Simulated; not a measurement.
# Ca vacancy in CaF₂: how the atoms around it move

A Ca vacancy in CaF₂, a crystal with space group Fm3̄m: neutral, in a supercell of 80 atoms. The atoms were relaxed with PBEsol.

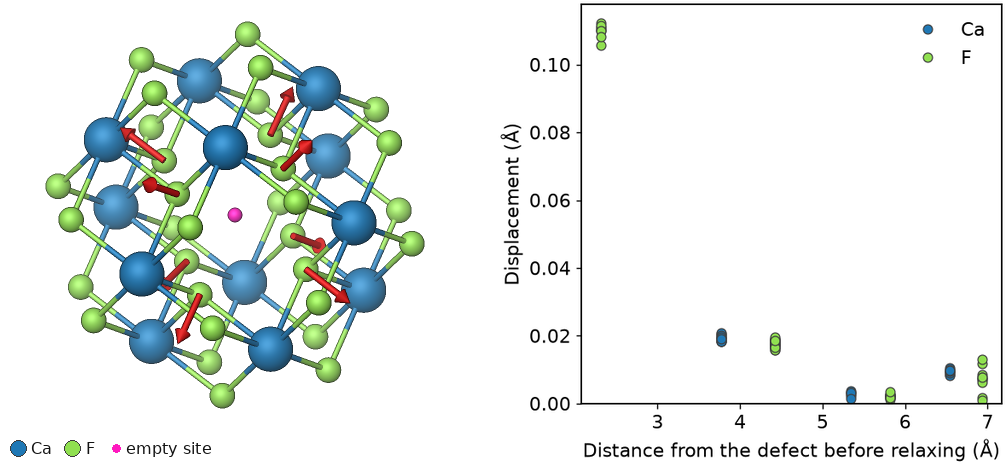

Left: the surroundings of the defect before relaxing, with arrows 13 times as long as the displacements. Right: how far each atom moves.

The nearest neighbours of the empty site are eight F. Their distance from it grows from 2.31 to 2.42 Å on average. The largest displacement is 0.11 Å; beyond 5.7 Å, half the shortest distance between a defect and its periodic image, no atom moves by more than 0.02 Å.

The run (relaxation of atoms, PBEsol, Ca13F27, 80 atoms, k-mesh 1×1×1, cutoff 420 eV) took 2.4 min on 4 threads of Arm Neoverse V2, shared host.
